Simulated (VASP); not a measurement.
# Counting the atoms in a cell of W

W (space group Fm3̄m, No. 225), with a = 3.970 Å. The picture shows the structure after relaxing cell and atoms with LDA in VASP.

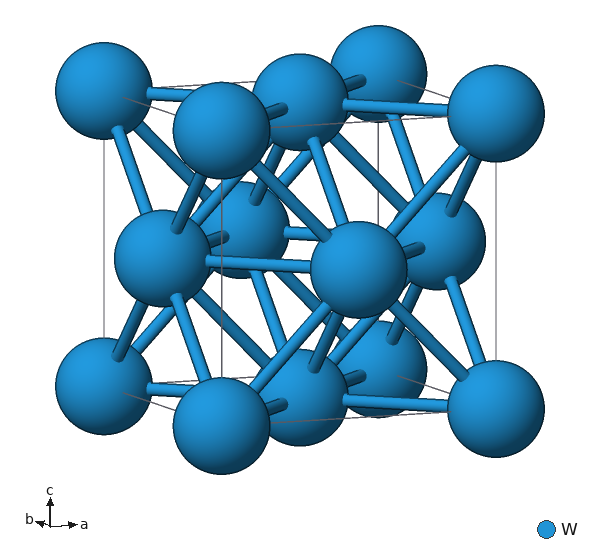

An atom on a face belongs half to this cell, one on an edge a quarter and one at a corner an eighth, since the neighbouring cells share it. That gives:

| element | place | drawn | share of each | atoms |
| --- | --- | --- | --- | --- |
| W | at a corner | 8 | 1/8 | 1 |
| W | on a face | 6 | 1/2 | 3 |

So the cell holds 4 W.

Its volume is 62.59 Å³ and the atoms in it weigh 735.36 u, so the density is 735.36 × 1.6605 / 62.59 = 19.51 g/cm³.

The relaxed cell's volume is 6.5 % smaller than the measured one. This is not the usual form of W, which has the space group Im3̄m.

Measured cost: 11 s on 2 MPI ranks of AMD EPYC 7R43 (Zen 3), shared host (VASP, cell relaxation, LDA, W, 1 atom, k-mesh 11×11×11, cutoff 400 eV).
